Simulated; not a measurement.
# Bilayer GeS in a field along the normal: induced dipole (PBEsol)

A gate puts a field across bilayer GeS. How large is the induced dipole, and what happens to the gap?

All values are computed: unnamed code, PBEsol, plane waves, no spin–orbit coupling; sawtooth field with a dipole correction, atoms held at their zero-field places, cell area 15.67 Å². The field is the one in the vacuum. Energy changes count from the zero-field run.

| field (V/Å) | dipole (e·Å) | energy change (meV) | gap on the path (eV) |
| --- | --- | --- | --- |
| 0.05 | 0.041 | -1.0 | 1.37 |
| 0.1 | 0.083 | -4.1 | 1.37 |
| 0.2 | 0.166 | -16.6 | 1.37 |
| 0.3 | ? | ? | ? |
| 0.4 | 0.332 | -66.4 | 1.35 |

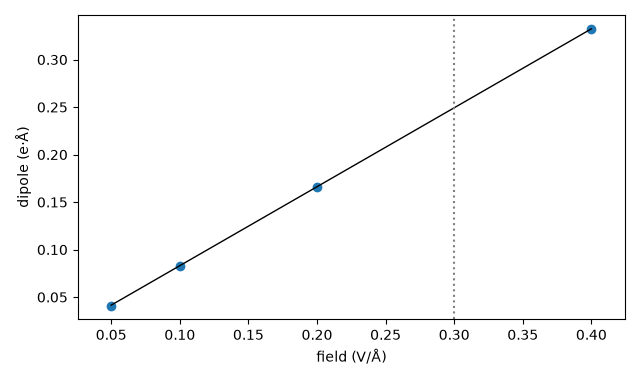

The shown rows (points), the fit (line) and the place of the withheld row (dotted).

**Fit.** A least-squares line through the shown values, as rounded, is dipole = 0.000 + 0.831 × field (V/Å); it misses them by 0.001 e·Å at most. The fit misses the rows by 0.000 e·Å on average, and their plain mean by 0.093 e·Å, so the fit does better. The slope is the electronic polarisability of the cell, α = 0.831 e·Å²/V. It also sets the energy, −αF²/2 for a sheet without a dipole of its own: -66.5 meV at 0.4 V/Å. From the weakest to the strongest field the gap on the path changes by -0.02 eV.

**The withheld row.** The prediction is 0.000 + 0.831 × (0.3) = 0.249 e·Å. The run gave dipole 0.249 e·Å, energy change -37.3 meV, gap on the path 1.36 eV. The miss in dipole is +0.000 e·Å, within the scatter of the fitted rows. The mean of the shown rows would have missed by +0.093 e·Å.

Ions don't move, so the lattice part of the screening is missing; semilocal functionals overestimate polarisabilities somewhat.

Measured cost of this study's runs, whether or not they are used above (GeS, 8 atoms, cutoff 420 eV), all on 4 threads of Arm Neoverse V2, shared host:

| run | level | k-mesh | runs | wall time |
| --- | --- | --- | --- | --- |
| relaxation of atoms | PBEsol+D3(BJ) | 6×6×1 | 1 | 18 s |
| SCF, states at listed k-points and DOS | PBEsol | 8×6×1 | 1 | 16 s |
| SCF and bands | PBEsol | 8×6×1 | 5 | 32 to 36 s each |
